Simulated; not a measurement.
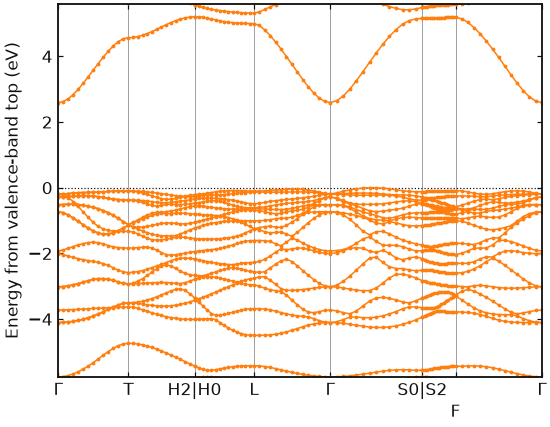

Band structure. Energies are counted from the top of the valence band.

Which Bravais lattice do the labels of the path belong to?

A rhombohedral lattice: the path Γ–T–H2|H0–L–Γ–S0|S2–F–Γ runs through the special points of its Brillouin zone.

Calculation on MgSnO₃, space group R-3, 10 atoms in the cell.

Computed with an electronic-structure code: DFT PBE, scalar-relativistic, plane waves, PAW, no spin polarisation, 6×6×6 k mesh, Gaussian smearing of 0.02 eV.

Is there a gap? Give its size, its kind and where the band edges lie.

The bands leave a gap. The gap along this path is 2.59 eV and indirect, from the valence-band top between Γ and S0 to the conduction-band bottom at Γ; the smallest direct gap is 2.78 eV, at Γ.

What are the direct gaps at Γ, L and T?

The direct gaps are 2.78 eV at Γ, 5.10 eV at L and 4.66 eV at T.

How much do the top valence band and the lowest conduction band disperse along the path?

The top valence band spans 0.3 eV and the lowest conduction band 2.6 eV; the flat valence band points to heavy, poorly mobile holes.

Cost: the PBE single point behind this (10 atoms in its input) took 5.8 min (wall time) on one thread of Intel Xeon at 2.5 GHz (Skylake/Cascade Lake), with a peak memory of 0.79 GiB. The host was shared with other jobs. The program was a development build.
